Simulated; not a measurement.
# GeH2+ (doublet): the correlation ladder at distance Ge1–H2 = 2.877 Å, aug-cc-pVDZ, part 2 of 2

Gaussian basis; aug-cc-pVDZ, core rule «outside noble gas», up to 14 orbitals frozen. The steps go on from the part before.

## 9. CASSCF and MRCISD+Q, 3 electrons in 3 orbitals

Contents of in.yaml:

```yaml
crystal:
  periodic: [false, false, false]
  atoms:
    - {symbol: Ge, position_ang: [0.000000, -0.029484, 0.015567]}
    - {symbol: H, position_ang: [0.000000, 1.389192, -2.487329]}
    - {symbol: H, position_ang: [0.000000, 0.735636, 1.365429]}
basis:
  gaussian: {orbitals: aug-cc-pVDZ}
total_charge: 1
magnetization: {spin_polarized: false, initial_magnetization: 1}
correlation: {method: fic_mrcisd_q, electrons: outside_noble_gas, active_space: {window: {electrons: 3, orbitals: 3}}}
```

The run is started by

```sh
$ dft run in.yaml --threads 1 --pin off --events-out ev --progress --plain --max-ram 2393MiB
```

What it wrote:

```text
Functional definition: HF
  name "HF"
  cite "Fock, Z. Phys. 61, 126 (1930) doi:10.1007/BF01340294"
  parent pbe
  exchange = exact_x
  correlation = 0
576 factors; integrals over basis functions are off by at most 8.1e-4 eV
mean field evaluation 1: about -56491.8912 eV, gradient 8.1e0 eV
mean field evaluation 2: about -56491.8911 eV, gradient 8.1e0 eV
mean field evaluation 4: about -56493.4271 eV, gradient 1.7e0 eV
mean field evaluation 8: about -56493.4542 eV, gradient 6.7e-4 eV
mean field -56493.45421755 eV, -2076.0961498564 hartree, gradient 4.7e-7 eV, S^2 0.750000; 1 other end points of the search recorded, 0 dependent functions left out
reference -56493.45421755 eV, -2076.0961498564 hartree; 17, 16 occupied and 37, 38 virtual orbitals, 576 factors
state -56493.91532340 eV, -2076.1130951838 hartree
contracted CI cycle   1: correlation 0.00000000 eV, 0.0000000000 hartree, residual 8.60e0 eV
contracted CI cycle   2: correlation -1.52383166 eV, -0.0559997807 hartree, residual 1.93e0 eV
contracted CI cycle   3: correlation -1.62589434 eV, -0.0597505150 hartree, residual 7.17e-1 eV
contracted CI cycle   4: correlation -1.64098933 eV, -0.0603052455 hartree, residual 2.82e-1 eV
contracted CI cycle   5: correlation -1.64336874 eV, -0.0603926872 hartree, residual 1.20e-1 eV
contracted CI cycle   6: correlation -1.64387647 eV, -0.0604113462 hartree, residual 5.73e-2 eV
contracted CI cycle   7: correlation -1.64396337 eV, -0.0604145397 hartree, residual 2.10e-2 eV
contracted CI cycle   8: correlation -1.64397351 eV, -0.0604149120 hartree, residual 6.54e-3 eV
contracted CI cycle   9: correlation -1.64397447 eV, -0.0604149475 hartree, residual 2.31e-3 eV
contracted CI cycle  10: correlation -1.64397462 eV, -0.0604149529 hartree, residual 1.08e-3 eV
state -56493.91532340 eV, -2076.1130951838 hartree; corrected -56495.64451855 eV, -2076.1766419336 hartree
state -56493.87309534 eV, -2076.1115433313 hartree
contracted CI cycle   1: correlation 0.00000000 eV, 0.0000000000 hartree, residual 8.27e0 eV
contracted CI cycle   2: correlation -1.58758921 eV, -0.0583428274 hartree, residual 1.96e0 eV
contracted CI cycle   3: correlation -1.68520478 eV, -0.0619301334 hartree, residual 8.02e-1 eV
contracted CI cycle   4: correlation -1.70162553 eV, -0.0625335849 hartree, residual 3.62e-1 eV
contracted CI cycle   5: correlation -1.70537124 eV, -0.0626712373 hartree, residual 1.85e-1 eV
contracted CI cycle   6: correlation -1.70640777 eV, -0.0627093288 hartree, residual 8.43e-2 eV
contracted CI cycle   7: correlation -1.70658137 eV, -0.0627157084 hartree, residual 3.14e-2 eV
contracted CI cycle   8: correlation -1.70660209 eV, -0.0627164701 hartree, residual 1.06e-2 eV
contracted CI cycle   9: correlation -1.70660543 eV, -0.0627165929 hartree, residual 4.89e-3 eV
contracted CI cycle  10: correlation -1.70660625 eV, -0.0627166230 hartree, residual 2.53e-3 eV
contracted CI cycle  11: correlation -1.70660646 eV, -0.0627166306 hartree, residual 1.43e-3 eV
contracted CI cycle  12: correlation -1.70660651 eV, -0.0627166323 hartree, residual 5.85e-4 eV
state -56493.87309534 eV, -2076.1115433313 hartree; corrected -56495.68459059 eV, -2076.1781145537 hartree
state -56493.87309534 eV, -2076.1115433313 hartree; corrected -56495.68459059 eV, -2076.1781145537 hartree
WARN: the results are in doubt because another end's mean lies 0.042 eV lower, and its corrected mean 0.040 eV higher
Total energy: -56495.68459059 eV, -2076.1781145537 hartree
In doubt: another end's mean lies 0.042 eV lower, and its corrected mean 0.040 eV higher
```

Run time: 11 s. Hardware: 1 thread of AMD EPYC, shared host.

From the report: 9 determinants; active occupations 1.97, 1.00, 0.03. The program marks this result as in doubt; its last lines say why.

## 10. CASSCF and NEVPT2, 3 electrons in 3 orbitals

Changes to in.yaml since step 9:

```diff
@@ -10,2 +10,2 @@
 magnetization: {spin_polarized: false, initial_magnetization: 1}
-correlation: {method: fic_mrcisd_q, electrons: outside_noble_gas, active_space: {window: {electrons: 3, orbitals: 3}}}
+correlation: {method: sc_nevpt2, electrons: outside_noble_gas, active_space: {window: {electrons: 3, orbitals: 3}}}
```

The command is unchanged.

What it wrote:

```text
Functional definition: HF
  name "HF"
  cite "Fock, Z. Phys. 61, 126 (1930) doi:10.1007/BF01340294"
  parent pbe
  exchange = exact_x
  correlation = 0
576 factors; integrals over basis functions are off by at most 8.1e-4 eV
mean field evaluation 1: about -56491.8912 eV, gradient 8.1e0 eV
mean field evaluation 2: about -56491.8911 eV, gradient 8.1e0 eV
mean field evaluation 4: about -56493.4271 eV, gradient 1.7e0 eV
mean field evaluation 8: about -56493.4542 eV, gradient 6.7e-4 eV
mean field -56493.45421755 eV, -2076.0961498564 hartree, gradient 4.7e-7 eV, S^2 0.750000; 1 other end points of the search recorded, 0 dependent functions left out
reference -56493.45421755 eV, -2076.0961498564 hartree; 17, 16 occupied and 37, 38 virtual orbitals, 576 factors
state -56493.91532340 eV, -2076.1130951838 hartree
state -56493.91532340 eV, -2076.1130951838 hartree; corrected -56495.03739018 eV, -2076.1543303776 hartree
state -56493.87309534 eV, -2076.1115433313 hartree
state -56493.87309534 eV, -2076.1115433313 hartree; corrected -56495.03327105 eV, -2076.1541790023 hartree
state -56493.91532340 eV, -2076.1130951838 hartree; corrected -56495.03739018 eV, -2076.1543303776 hartree
2 active orbitals were swapped for others, from the solution at -56493.87309068 eV, -2076.1115431598 hartree to that at -56493.91488186 eV, -2076.1130789574 hartree; typed "places" are swapped only where nearly empty or full, and so, without "given_window_search", are "orbital_numbers", "shells" and a window whose orbitals a file names under [Active]
Total energy: -56495.03739018 eV, -2076.1543303776 hartree
```

It took 9.5 s on 1 thread of AMD EPYC, shared host.

From the report: 4 determinants; active occupations 1.94, 1.00, 0.06.

## 11. CASSCF and MRCISD+Q, 5 electrons in 6 orbitals

Changes to in.yaml since step 10:

```diff
@@ -10,2 +10,2 @@
 magnetization: {spin_polarized: false, initial_magnetization: 1}
-correlation: {method: sc_nevpt2, electrons: outside_noble_gas, active_space: {window: {electrons: 3, orbitals: 3}}}
+correlation: {method: fic_mrcisd_q, electrons: outside_noble_gas, active_space: {window: {electrons: 5, orbitals: 6}, shells: [{species: Ge, l: s, shell: 4}, {species: Ge, l: p, shell: 4}, {species: H, l: s, shell: 1}]}}
```

Launched as before.

What it wrote:

```text
Functional definition: HF
  name "HF"
  cite "Fock, Z. Phys. 61, 126 (1930) doi:10.1007/BF01340294"
  parent pbe
  exchange = exact_x
  correlation = 0
947 factors; integrals over basis functions are off by at most 2.4e-7 eV
mean field evaluation 1: about -56491.8909 eV, gradient 8.1e0 eV
mean field evaluation 2: about -56491.8911 eV, gradient 8.1e0 eV
mean field evaluation 4: about -56493.4274 eV, gradient 1.7e0 eV
mean field evaluation 8: about -56493.4542 eV, gradient 6.7e-4 eV
mean field -56493.45424694 eV, -2076.0961509364 hartree, gradient 4.7e-7 eV, S^2 0.750000; 1 other end points of the search recorded, 0 dependent functions left out
reference -56493.45424694 eV, -2076.0961509364 hartree; 17, 16 occupied and 37, 38 virtual orbitals, 947 factors
state -56494.71882609 eV, -2076.1426233629 hartree
contracted CI cycle   1: correlation 0.00000000 eV, 0.0000000000 hartree, residual 6.73e0 eV
contracted CI cycle   2: correlation -0.83994125 eV, -0.0308672718 hartree, residual 1.56e0 eV
contracted CI cycle   3: correlation -0.88489860 eV, -0.0325194237 hartree, residual 4.02e-1 eV
contracted CI cycle   4: correlation -0.88762462 eV, -0.0326196031 hartree, residual 1.07e-1 eV
contracted CI cycle   5: correlation -0.88782573 eV, -0.0326269939 hartree, residual 2.74e-2 eV
contracted CI cycle   6: correlation -0.88783970 eV, -0.0326275071 hartree, residual 7.60e-3 eV
contracted CI cycle   7: correlation -0.88784082 eV, -0.0326275482 hartree, residual 2.16e-3 eV
contracted CI cycle   8: correlation -0.88784091 eV, -0.0326275515 hartree, residual 5.94e-4 eV
state -56494.71882609 eV, -2076.1426233629 hartree; corrected -56495.62578997 eV, -2076.1759536709 hartree
Total energy: -56495.62578997 eV, -2076.1759536709 hartree
Checks for a lower state left out: starts, orbital_swaps
```

It took 8 s on 1 thread of AMD EPYC, shared host.

From the report: 150 determinants; active occupations 1.98, 1.90, 1.00, 0.05, 0.05, 0.03.

## 12. CASSCF and NEVPT2, 5 electrons in 6 orbitals

Contents of in.yaml:

```yaml
crystal:
  periodic: [false, false, false]
  atoms:
    - {symbol: Ge, position_ang: [0.000000, -0.029484, 0.015567]}
    - {symbol: H, position_ang: [0.000000, 1.389192, -2.487329]}
    - {symbol: H, position_ang: [0.000000, 0.735636, 1.365429]}
basis:
  gaussian: {orbitals: aug-cc-pVDZ}
total_charge: 1
magnetization: {spin_polarized: false, initial_magnetization: 1}
correlation: {method: sc_nevpt2, electrons: outside_noble_gas, active_space: {window: {electrons: 5, orbitals: 6}, shells: [{species: Ge, l: s, shell: 4}, {species: Ge, l: p, shell: 4}, {species: H, l: s, shell: 1}]}}
```

Same command.

What it wrote:

```text
Functional definition: HF
  name "HF"
  cite "Fock, Z. Phys. 61, 126 (1930) doi:10.1007/BF01340294"
  parent pbe
  exchange = exact_x
  correlation = 0
947 factors; integrals over basis functions are off by at most 2.4e-7 eV
mean field evaluation 1: about -56491.8909 eV, gradient 8.1e0 eV
mean field evaluation 2: about -56491.8911 eV, gradient 8.1e0 eV
mean field evaluation 4: about -56493.4274 eV, gradient 1.7e0 eV
mean field evaluation 8: about -56493.4542 eV, gradient 6.7e-4 eV
mean field -56493.45424694 eV, -2076.0961509364 hartree, gradient 4.7e-7 eV, S^2 0.750000; 1 other end points of the search recorded, 0 dependent functions left out
reference -56493.45424694 eV, -2076.0961509364 hartree; 17, 16 occupied and 37, 38 virtual orbitals, 947 factors
state -56494.71882609 eV, -2076.1426233629 hartree
state -56494.71882609 eV, -2076.1426233629 hartree; corrected -56495.32340283 eV, -2076.1648411486 hartree
Total energy: -56495.32340283 eV, -2076.1648411486 hartree
Checks for a lower state left out: starts, orbital_swaps
```

It took 6.5 s on 1 thread of AMD EPYC, shared host.

From the report: 150 determinants; active occupations 1.98, 1.90, 1.00, 0.05, 0.05, 0.03.

## 13. Full CI

Contents of in.yaml:

```yaml
crystal:
  periodic: [false, false, false]
  atoms:
    - {symbol: Ge, position_ang: [0.000000, -0.029484, 0.015567]}
    - {symbol: H, position_ang: [0.000000, 1.389192, -2.487329]}
    - {symbol: H, position_ang: [0.000000, 0.735636, 1.365429]}
basis:
  gaussian: {orbitals: aug-cc-pVDZ}
total_charge: 1
magnetization: {spin_polarized: false, initial_magnetization: 1}
correlation: {method: fci, electrons: outside_noble_gas}
```

The command is unchanged.

What it wrote:

```text
Functional definition: HF
  name "HF"
  cite "Fock, Z. Phys. 61, 126 (1930) doi:10.1007/BF01340294"
  parent pbe
  exchange = exact_x
  correlation = 0
947 factors; integrals over basis functions are off by at most 2.4e-7 eV
mean field evaluation 1: about -56491.8909 eV, gradient 8.1e0 eV
mean field evaluation 2: about -56491.8911 eV, gradient 8.1e0 eV
mean field evaluation 4: about -56493.4274 eV, gradient 1.7e0 eV
mean field evaluation 8: about -56493.4542 eV, gradient 6.7e-4 eV
mean field -56493.45424694 eV, -2076.0961509364 hartree, gradient 4.7e-7 eV, S^2 0.750000; 1 other end points of the search recorded, 0 dependent functions left out
mean field evaluation 16: about -56492.0223 eV, gradient 7.0e0 eV
mean field evaluation 32: about -56492.5885 eV, gradient 4.3e0 eV
14 core orbitals not correlated: weight in the atoms' cores, before any rotation towards them, 1.000 or more for the frozen orbitals, at most 0.000 for the correlated occupied ones
reference -56493.45424694 eV, -2076.0961509364 hartree; 3, 2 occupied and 37, 38 virtual orbitals, 947 factors
state -56495.64075741 eV, -2076.1765037142 hartree
Total energy: -56495.64075741 eV, -2076.1765037142 hartree
```

Wall time 73 s (1 thread of AMD EPYC, shared host); peak memory 0.52 GiB.

From the report: 3,897,078 determinants, symmetry A'.

## 14. Natural occupations

Natural occupations of the FCI state about the gap (report; correlated orbitals 1 to 10): 1.954, 1.897, 0.998, 0.045, 0.042, 0.030, 0.008, 0.008, 0.005, 0.004. The count of effectively unpaired electrons, Σ n²(2 − n)², is 1.06; a single determinant of this spin has 1.

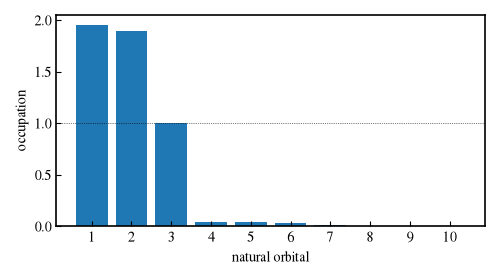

Natural occupations of the FCI state.

## 15. All levels against the top one

The yardstick is full CI for this spin, exact in this basis with these frozen cores. Rows without a time come out of other runs: HF, MP2 and CCSD of CCSD(T), CCSDT of CCSDT(Q), CASSCF and MRCISD of the multireference runs. The times of RCCSD(T), UCCSD(T) include forces.

Differences are taken before rounding.

| method | energy from the lowest RHF (meV) | from FCI (meV) | time |
| --- | --- | --- | --- |
| RHF | 0.0 | +2186.5 |  |
| UHF | -35.7 | +2150.8 |  |
| RMP2 | -1543.4 | +643.1 |  |
| UMP2 | -1515.8 | +670.8 |  |
| CISD | -2090.8 | +95.7 | 3.5 s |
| RCCSD | -2144.3 | +42.2 |  |
| UCCSD | -2144.0 | +42.6 |  |
| RCCSD(T) | -2174.5 | +12.1 | 14 s |
| UCCSD(T) | -2174.3 | +12.2 | 19 s |
| BCCD(T) | -2174.5 | +12.0 | 9.5 s |
| RCCSDT | -2185.2 | +1.4 |  |
| UCCSDT | -2184.8 | +1.7 |  |
| RCCSDT(Q) | -2186.2 | +0.3 | 28 s |
| UCCSDT(Q) | -2185.8 | +0.7 | 35 s |
| CASSCF pair | -461.1 | +1725.4 |  |
| NEVPT2 pair | -1583.2 | +603.4 | 9.5 s |
| CASSCF valence | -1264.6 | +921.9 |  |
| NEVPT2 valence | -1869.2 | +317.4 | 6.5 s |
| MRCISD valence | -2152.4 | +34.1 |  |
| MRCISD+Q valence | -2171.6 | +15.0 | 8 s |
| FCI | -2186.5 | 0 | 73 s |

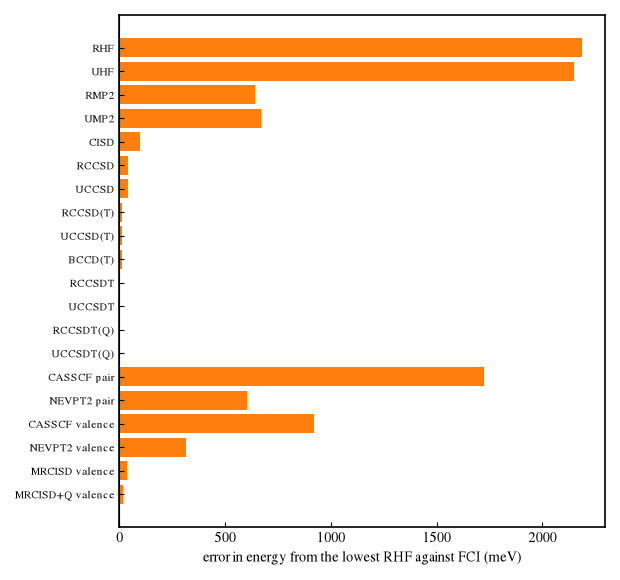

Deviations from FCI, method by method.

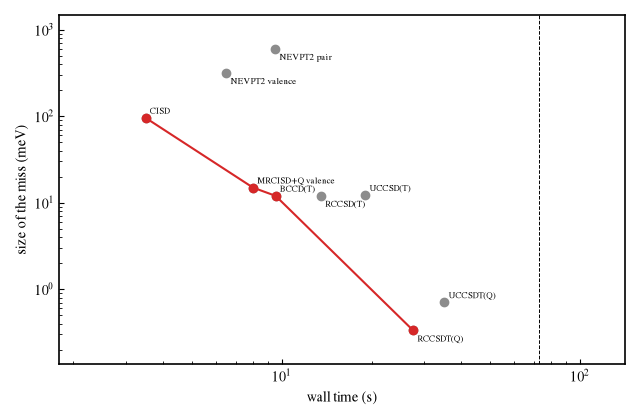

Miss against cost. Red marks the levels that no quicker level drawn beats (of those quicker than the yardstick), and the dashed line is the time of FCI. Times are from a shared host.

Not comparable, so not listed: CASSCF and MRCISD+Q, 3 electrons in 3 orbitals (they don't share determinant, frozen orbitals or solution with the rows shown, or repeat one).

## 16. Outcome

What follows sums up all 2 parts.

```
                         quantity                                                                                                              value
         FCI below the RHF energy                                                                                                         -2.1865 eV
                    RMP2 from FCI                                                                                                         +643.1 meV
                    UMP2 from FCI                                                                                                         +670.8 meV
                   RCCSD from FCI                                                                                                          +42.2 meV
                RCCSD(T) from FCI                                                                                                          +12.1 meV
                UCCSD(T) from FCI                                                                                                          +12.2 meV
               RCCSDT(Q) from FCI                                                                                                           +0.3 meV
               UCCSDT(Q) from FCI                                                                                                           +0.7 meV
             NEVPT2 pair from FCI                                                                                                         +603.4 meV
          NEVPT2 valence from FCI                                                                                                         +317.4 meV
        MRCISD+Q valence from FCI                                                                                                          +15.0 meV
levels within 1 kcal/mol (43 meV)  RCCSD, UCCSD, RCCSD(T), UCCSD(T), BCCD(T), RCCSDT, UCCSDT, RCCSDT(Q), UCCSDT(Q), MRCISD valence, MRCISD+Q valence
                    T1 diagnostic                                                                                                              0.023
   effectively unpaired electrons                                                                                                               1.06
```

What this shows: RCCSD(T) misses by +12.1 meV, 0.6 % of the correlation energy. One determinant dominates. Of the multireference levels listed MRCISD+Q valence comes nearest in total energy (+15.0 meV), which doesn't show that its space is the better one. These misses are within one basis, not against nature; the frozen cores of restricted and unrestricted runs differ, which can shift their rows.

RCCSDT(Q) reaches 0.3 meV from the reference in 28 s, where FCI took 73 s; the quickest level in the cost chart, CISD, takes 3.5 s and misses by 95.7 meV.
